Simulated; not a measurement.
# Which axis? Three views of FeI₂

FeI₂ in the trigonal space group P3̄m1, with a = 3.936 Å and c = 6.582 Å. The picture shows the structure after relaxing cell and atoms with PBE with D4 dispersion.

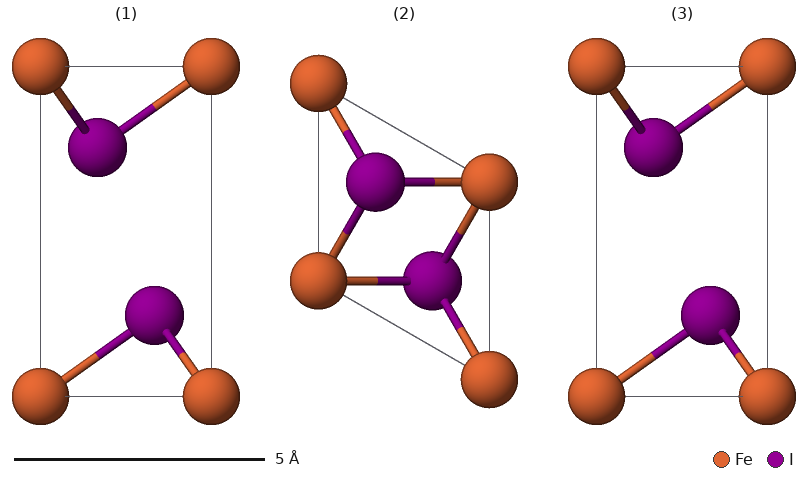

## Questions

1. Which panel looks down c?

## Answers

1. Panel (2). Down c the outline of a hexagonal cell is a rhombus with angles of 60° and 120°, 3.94 Å on a side. The other two show rectangles of 3.41 by 6.58 Å, since a and b make an angle of 120° and so one of them is seen foreshortened.

Atoms that lie behind one another merge in such a view: the 10 balls drawn show at 6 places down a, 6 places down b and 6 places down c.

Run time: 44 s on 4 threads of Arm Neoverse V2, shared host (cell relaxation, PBE+D4, spin-polarised, FeI2, 6 atoms, k-mesh 9×9×2, cutoff 420 eV).
